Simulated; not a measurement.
## Run report: Mo2S4, geometry relaxation (part 1 of 2)

Mo2S4, multiplicity 5, computed with UKS PBE0-D4/def2-SVP.

The geometry: PBE0-D4/def2-SVP start. Figures and captions count atoms from 1; the log counts them from 0 in places.

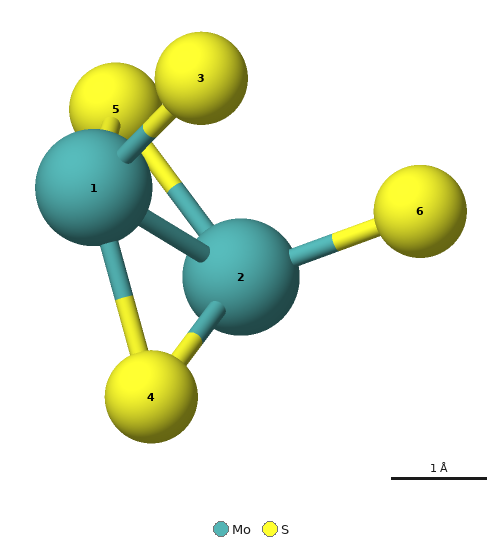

Figure 1. The structure as given in the input (ball-and-stick view, seen at a tilt; atoms are numbered from 1 in the order of the input). Sticks mark near contacts.

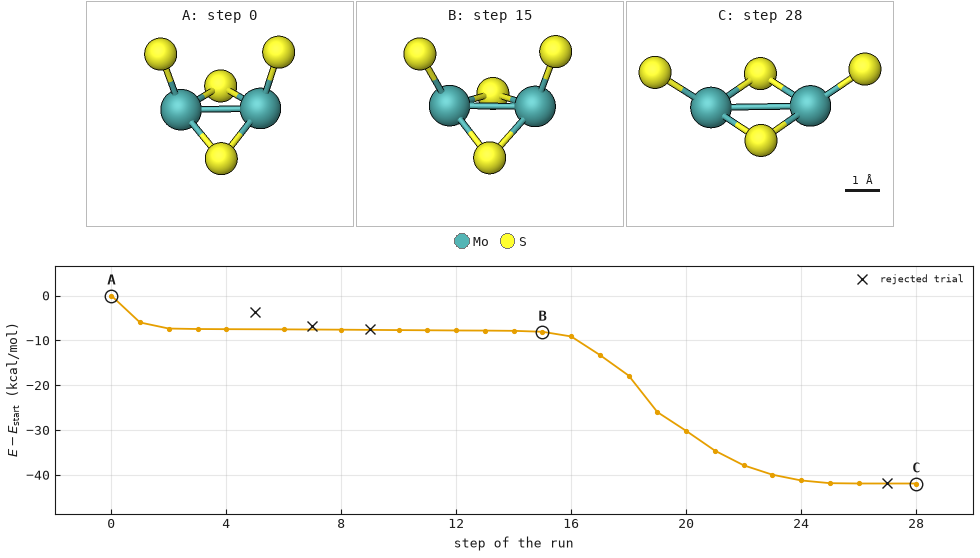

Figure 2. Frames of the relaxation (ball-and-stick view, seen at a tilt) above the curves, on which the letters mark them (the first geometry is step 0 here and step 1 in the log).

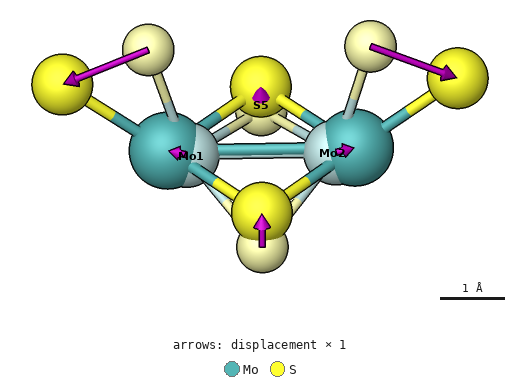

Figure 3. Start (faint) and end (solid) with the displacements as pink arrows, at true length (ball-and-stick view, seen at a tilt). The two geometries are laid on each other by the best rigid fit. The largest moves after the best rigid fit, 1.51 Å, are those of S3 and S6. Largest moves by element: S 1.51 Å, Mo 0.31 Å. Among the contacts that change: Mo1–Mo2 2.370 → 2.970 Å, Mo1–S3 2.110 → 2.102 Å. Among the angles that change: Mo2–Mo1–S3 105.8° → 141.7°, Mo1–S4–Mo2 62.0° → 80.3°, S4–Mo1–S5 112.6° → 99.7°. Over 28 geometry steps the energy falls by 41.9 kcal/mol. The largest force component goes from 2.8 to 0.015 eV/Å. The line search rejected the trial steps at points 5, 7, 9, 27 (counted from 0) and went back. (Atoms are counted from 1 in the order of the input.)

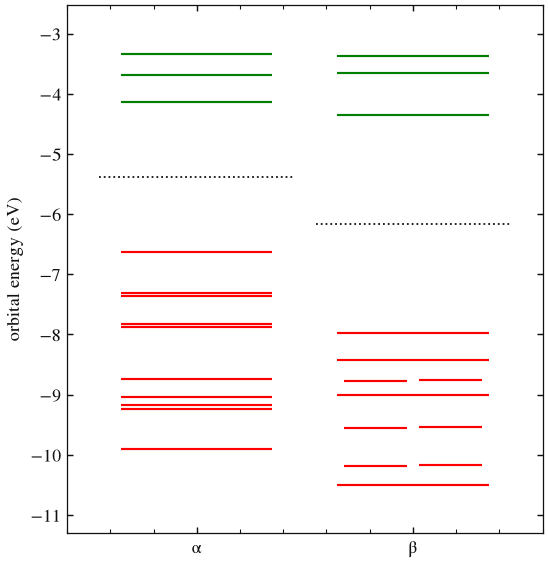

Figure 4. Orbital energies near the frontier for α and β spins; the dotted line parts filled from empty levels, and levels within 0.02 eV of each other stand side by side. α: highest filled −6.63 eV, lowest empty −4.14 eV, 2.49 eV apart; β: highest filled −7.98 eV, lowest empty −4.35 eV, 3.63 eV apart.

The input and output of the run follow.

## Input file
```yaml
crystal:
  periodic: [false, false, false]
  atoms:
    - {symbol: Mo, position_ang: [0.419274, -0.036452, -1.222373]}
    - {symbol: Mo, position_ang: [0.142190, -0.802649, 1.003096]}
    - {symbol: S, position_ang: [-0.616406, 1.798240, -1.333107]}
    - {symbol: S, position_ang: [-1.049938, -1.737862, -0.730018]}
    - {symbol: S, position_ang: [2.132607, 0.120332, 0.305977]}
    - {symbol: S, position_ang: [-1.027728, 0.658390, 1.976424]}
basis:
  gaussian: {orbitals: def2-SVP}
magnetization: {spin_polarized: true, initial_magnetization: 4}
hamiltonian: {xc: pbe0, dispersion: d4}
scf: {lower_state_search: "off"}
output: {orbitals: {seedname: orbitals}}
relax: {f_tol: 0.02, max_steps: 100}
```

Run as:
```bash
dft run in.yaml --threads 4 --pin off --events-out ev --progress --plain --max-ram 4787MiB
```

## Output
```
Functional definition: PBE0
  name "PBE0"
  cite "Adamo & Barone, J. Chem. Phys. 110, 6158 (1999) doi:10.1063/1.478522"
  cite "Perdew, Burke & Ernzerhof, Phys. Rev. Lett. 77, 3865 (1996) doi:10.1103/PhysRevLett.77.3865"
  parent pbe
  parameter a = 0.25
  parameter kappa = 0.804
  parameter beta = 0.06672455060314922
  exchange = (1 - a)*pbe_x(kappa = kappa, mu = beta*pi^2/3) + a*exact_x
  correlation = pbe_c(beta = beta)
these checks for a lower state are left out or cut short: stability, starts, cluster_reference, orbital_swaps, neighbouring_geometries, increment
1413 factors; integrals over basis functions are off by at most 2.3e-4 eV
mean field evaluation 1: about -47018.7956 eV, gradient 4.0e1 eV
mean field evaluation 2: about -46942.0364 eV, gradient 1.2e2 eV
mean field evaluation 4: about -47025.8001 eV, gradient 9.8e0 eV
mean field evaluation 8: about -47026.3298 eV, gradient 3.2e-1 eV
mean field evaluation 16: about -47026.4606 eV, gradient 1.4e-2 eV
mean field evaluation 32: about -47026.4606 eV, gradient 3.2e-5 eV
mean field -47026.46063583 eV, -1728.1905526869 hartree, gradient 2.4e-6 eV, S^2 6.033883; 0 other end points of the search recorded, 0 dependent functions left out
the calculation of the forces begins
reference -47026.46068070 eV, -1728.1905543360 hartree; 48, 44 occupied and 86, 90 virtual orbitals, 1413 factors
relax step   1: F+E_penalty+E_count = -47026.90130006 eV  Δ(F+E_penalty+E_count) = +0.000e0 eV  max|allowed force component| = 2.805e0 eV/Å  Δτ_max = 0.0000 Å  (34 SCF iters, accepted)
these checks for a lower state are left out or cut short: stability, starts, cluster_reference, orbital_swaps, neighbouring_geometries, increment
1413 factors; integrals over basis functions are off by at most 2.3e-4 eV
mean field -47026.72573483 eV, -1728.2002948954 hartree, gradient 2.6e-6 eV, S^2 6.045596; 0 other end points of the search recorded, 0 dependent functions left out
[... from here on the field's lines of each further geometry are left out, up to the last ...]
relax step   2: F+E_penalty+E_count = -47027.16130553 eV  Δ(F+E_penalty+E_count) = -2.600e-1 eV  max|allowed force component| = 9.895e-1 eV/Å  Δτ_max = 0.1894 Å  (116 SCF iters, accepted)
relax step   3: F+E_penalty+E_count = -47027.22008504 eV  Δ(F+E_penalty+E_count) = -5.878e-2 eV  max|allowed force component| = 2.804e-1 eV/Å  Δτ_max = 0.0674 Å  (44 SCF iters, accepted)
relax step   4: F+E_penalty+E_count = -47027.22473610 eV  Δ(F+E_penalty+E_count) = -4.651e-3 eV  max|allowed force component| = 1.052e-1 eV/Å  Δτ_max = 0.0191 Å  (48 SCF iters, accepted)
relax step   5: F+E_penalty+E_count = -47027.22620683 eV  Δ(F+E_penalty+E_count) = -1.471e-3 eV  max|allowed force component| = 1.507e-1 eV/Å  Δτ_max = 0.0061 Å  (50 SCF iters, accepted)
relax step   6: F+E_penalty+E_count = -47027.05851598 eV  Δ(F+E_penalty+E_count) = +1.677e-1 eV  max|allowed force component| = 2.372e0 eV/Å  Δτ_max = 0.0891 Å  (58 SCF iters, rejected (line search))
relax step   7: F+E_penalty+E_count = -47027.22810372 eV  Δ(F+E_penalty+E_count) = -1.897e-3 eV  max|allowed force component| = 1.738e-1 eV/Å  Δτ_max = 0.0096 Å  (50 SCF iters, accepted)
relax step   8: F+E_penalty+E_count = -47027.19410321 eV  Δ(F+E_penalty+E_count) = +3.400e-2 eV  max|allowed force component| = 9.819e-1 eV/Å  Δτ_max = 0.0687 Å  (58 SCF iters, rejected (line search))
relax step   9: F+E_penalty+E_count = -47027.23111471 eV  Δ(F+E_penalty+E_count) = -3.011e-3 eV  max|allowed force component| = 1.743e-1 eV/Å  Δτ_max = 0.0104 Å  (46 SCF iters, accepted)
relax step  10: F+E_penalty+E_count = -47027.22041432 eV  Δ(F+E_penalty+E_count) = +1.070e-2 eV  max|allowed force component| = 5.790e-1 eV/Å  Δτ_max = 0.0487 Å  (55 SCF iters, rejected (line search))
relax step  11: F+E_penalty+E_count = -47027.23517612 eV  Δ(F+E_penalty+E_count) = -4.061e-3 eV  max|allowed force component| = 1.084e-1 eV/Å  Δτ_max = 0.0198 Å  (48 SCF iters, accepted)
relax step  12: F+E_penalty+E_count = -47027.23680907 eV  Δ(F+E_penalty+E_count) = -1.633e-3 eV  max|allowed force component| = 1.408e-1 eV/Å  Δτ_max = 0.0241 Å  (45 SCF iters, accepted)
relax step  13: F+E_penalty+E_count = -47027.23878118 eV  Δ(F+E_penalty+E_count) = -1.972e-3 eV  max|allowed force component| = 8.244e-2 eV/Å  Δτ_max = 0.0188 Å  (42 SCF iters, accepted)
relax step  14: F+E_penalty+E_count = -47027.23993329 eV  Δ(F+E_penalty+E_count) = -1.152e-3 eV  max|allowed force component| = 6.657e-2 eV/Å  Δτ_max = 0.0275 Å  (48 SCF iters, accepted)
relax step  15: F+E_penalty+E_count = -47027.24229889 eV  Δ(F+E_penalty+E_count) = -2.366e-3 eV  max|allowed force component| = 7.587e-2 eV/Å  Δτ_max = 0.0567 Å  (48 SCF iters, accepted)
relax step  16: F+E_penalty+E_count = -47027.25141404 eV  Δ(F+E_penalty+E_count) = -9.115e-3 eV  max|allowed force component| = 3.112e-1 eV/Å  Δτ_max = 0.1225 Å  (54 SCF iters, accepted)
relax step  17: F+E_penalty+E_count = -47027.29670237 eV  Δ(F+E_penalty+E_count) = -4.529e-2 eV  max|allowed force component| = 9.953e-1 eV/Å  Δτ_max = 0.1887 Å  (64 SCF iters, accepted)
relax step  18: F+E_penalty+E_count = -47027.47631108 eV  Δ(F+E_penalty+E_count) = -1.796e-1 eV  max|allowed force component| = 1.320e0 eV/Å  Δτ_max = 0.1962 Å  (66 SCF iters, accepted)
relax step  19: F+E_penalty+E_count = -47027.67522690 eV  Δ(F+E_penalty+E_count) = -1.989e-1 eV  max|allowed force component| = 1.690e0 eV/Å  Δτ_max = 0.1951 Å  (53 SCF iters, accepted)
relax step  20: F+E_penalty+E_count = -47028.02842650 eV  Δ(F+E_penalty+E_count) = -3.532e-1 eV  max|allowed force component| = 5.129e-1 eV/Å  Δτ_max = 0.2000 Å  (50 SCF iters, accepted)
relax step  21: F+E_penalty+E_count = -47028.20970199 eV  Δ(F+E_penalty+E_count) = -1.813e-1 eV  max|allowed force component| = 1.119e0 eV/Å  Δτ_max = 0.1916 Å  (41 SCF iters, accepted)
relax step  22: F+E_penalty+E_count = -47028.40109764 eV  Δ(F+E_penalty+E_count) = -1.914e-1 eV  max|allowed force component| = 7.361e-1 eV/Å  Δτ_max = 0.2000 Å  (40 SCF iters, accepted)
relax step  23: F+E_penalty+E_count = -47028.54275287 eV  Δ(F+E_penalty+E_count) = -1.417e-1 eV  max|allowed force component| = 4.193e-1 eV/Å  Δτ_max = 0.1951 Å  (39 SCF iters, accepted)
relax step  24: F+E_penalty+E_count = -47028.63361872 eV  Δ(F+E_penalty+E_count) = -9.087e-2 eV  max|allowed force component| = 2.794e-1 eV/Å  Δτ_max = 0.2000 Å  (35 SCF iters, accepted)
relax step  25: F+E_penalty+E_count = -47028.68902744 eV  Δ(F+E_penalty+E_count) = -5.541e-2 eV  max|allowed force component| = 2.003e-1 eV/Å  Δτ_max = 0.2000 Å  (35 SCF iters, accepted)
relax step  26: F+E_penalty+E_count = -47028.71535592 eV  Δ(F+E_penalty+E_count) = -2.633e-2 eV  max|allowed force component| = 6.150e-2 eV/Å  Δτ_max = 0.2000 Å  (35 SCF iters, accepted)
relax step  27: F+E_penalty+E_count = -47028.71849439 eV  Δ(F+E_penalty+E_count) = -3.138e-3 eV  max|allowed force component| = 1.797e-2 eV/Å  Δτ_max = 0.0780 Å  (35 SCF iters, accepted)
the calculation of the forces begins
reference -47028.32182625 eV, -1728.2589501734 hartree; 48, 44 occupied and 86, 90 virtual orbitals, 1413 factors
relax step  28: F+E_penalty+E_count = -47028.71846387 eV  Δ(F+E_penalty+E_count) = +3.052e-5 eV  max|allowed force component| = 3.145e-2 eV/Å  Δτ_max = 0.0286 Å  (31 SCF iters, rejected (line search))
these checks for a lower state are left out or cut short: stability, starts, cluster_reference, orbital_swaps, neighbouring_geometries, increment
1413 factors; integrals over basis functions are off by at most 3.0e-4 eV
mean field -47028.32167670 eV, -1728.2589446775 hartree, gradient 6.8e-6 eV, S^2 6.186612; 0 other end points of the search recorded, 0 dependent functions left out
the calculation of the forces begins
reference -47028.32172472 eV, -1728.2589464422 hartree; 48, 44 occupied and 86, 90 virtual orbitals, 1413 factors
relax step  29: F+E_penalty+E_count = -47028.71862985 eV  Δ(F+E_penalty+E_count) = -1.355e-4 eV  max|allowed force component| = 1.487e-2 eV/Å  Δτ_max = 0.0137 Å  (33 SCF iters, accepted)
Total energy: -47028.71867787 eV, -1728.2735342013 hartree
Atom 0 at     0.372522     0.143379    -1.493832 Å, force     0.002799    -0.007736     0.012305 eV/Å
Atom 1 at     0.077335    -0.849303     1.289861 Å, force     0.005792     0.000762    -0.014871 eV/Å
Atom 2 at    -0.144358     1.762828    -2.730758 Å, force    -0.001048     0.004088    -0.005576 eV/Å
Atom 3 at    -1.259147    -1.182890    -0.555237 Å, force    -0.005570    -0.000207    -0.000784 eV/Å
Atom 4 at     1.721215     0.457874     0.345948 Å, force     0.001007     0.002893     0.000742 eV/Å
Atom 5 at    -0.767568    -0.331888     3.144018 Å, force    -0.002980     0.000199     0.008184 eV/Å
Dipole moment:     0.262882    -0.412437    -0.119016 e Å
Checks for a lower state left out: stability, starts, cluster_reference, orbital_swaps, neighbouring_geometries, increment
```

## Trajectory as extended XYZ (Å, eV, eV/Å), 29 frames, from step=1 to step=29
```
6
Properties=species:S:1:pos:R:3:forces:R:3 step=1 energy=-47026.90130
Mo    0.4193   -0.0365   -1.2224    0.4281   0.8315  -2.8053
Mo    0.1422   -0.8026    1.0031   -0.2621  -1.0750   2.7362
S    -0.6164    1.7982   -1.3331   -0.3312   0.6426  -0.1353
S    -1.0499   -1.7379   -0.7300   -0.3292  -0.7784  -0.3044
S     2.1326    0.1203    0.3060    0.8901  -0.0662   0.0927
S    -1.0277    0.6584    1.9764   -0.3957   0.4454   0.4161
6
Properties=species:S:1:pos:R:3:forces:R:3 step=2 energy=-47027.16131
Mo    0.4141    0.0295   -1.3247   -0.3075  -0.0220   0.9895
Mo    0.1101   -0.8129    1.1201   -0.3108   0.8232  -0.5152
S    -0.6247    1.9010   -1.4919    0.1304  -0.2261   0.0025
S    -0.9598   -1.7850   -0.7345    0.2506   0.0890   0.0418
S     2.1382    0.0239    0.2739   -0.1875  -0.1680  -0.1009
S    -1.0779    0.6434    2.1572    0.4248  -0.4961  -0.4176
6
Properties=species:S:1:pos:R:3:forces:R:3 step=3 energy=-47027.22009
Mo    0.3867    0.0431   -1.2646    0.0448   0.0396  -0.2045
Mo    0.1048   -0.7870    1.0905   -0.1188   0.0497   0.2804
S    -0.6422    1.9081   -1.4518   -0.0107  -0.0060   0.0418
S    -0.9329   -1.8177   -0.7376    0.0636   0.0262  -0.0110
S     2.1561   -0.0147    0.2677   -0.0415  -0.0358  -0.0452
S    -1.0726    0.6681    2.0958    0.0626  -0.0736  -0.0616
6
Properties=species:S:1:pos:R:3:forces:R:3 step=4 energy=-47027.22474
Mo    0.3891    0.0451   -1.2748    0.0440  -0.0706  -0.0008
Mo    0.0979   -0.7786    1.0975   -0.0632   0.0543   0.1052
S    -0.6478    1.9081   -1.4350   -0.0357   0.0557   0.0056
S    -0.9144   -1.8213   -0.7389    0.0087   0.0103  -0.0296
S     2.1528   -0.0315    0.2592    0.0003   0.0038  -0.0324
S    -1.0775    0.6783    2.0920    0.0459  -0.0535  -0.0480
```

Timing: the PBE0-D4/def2-SVP relaxation behind this (6 atoms in its input) took 3.6 min (wall time) on 4 threads of Arm Neoverse V1. The host was shared, so the time is rough. The program was a development build.
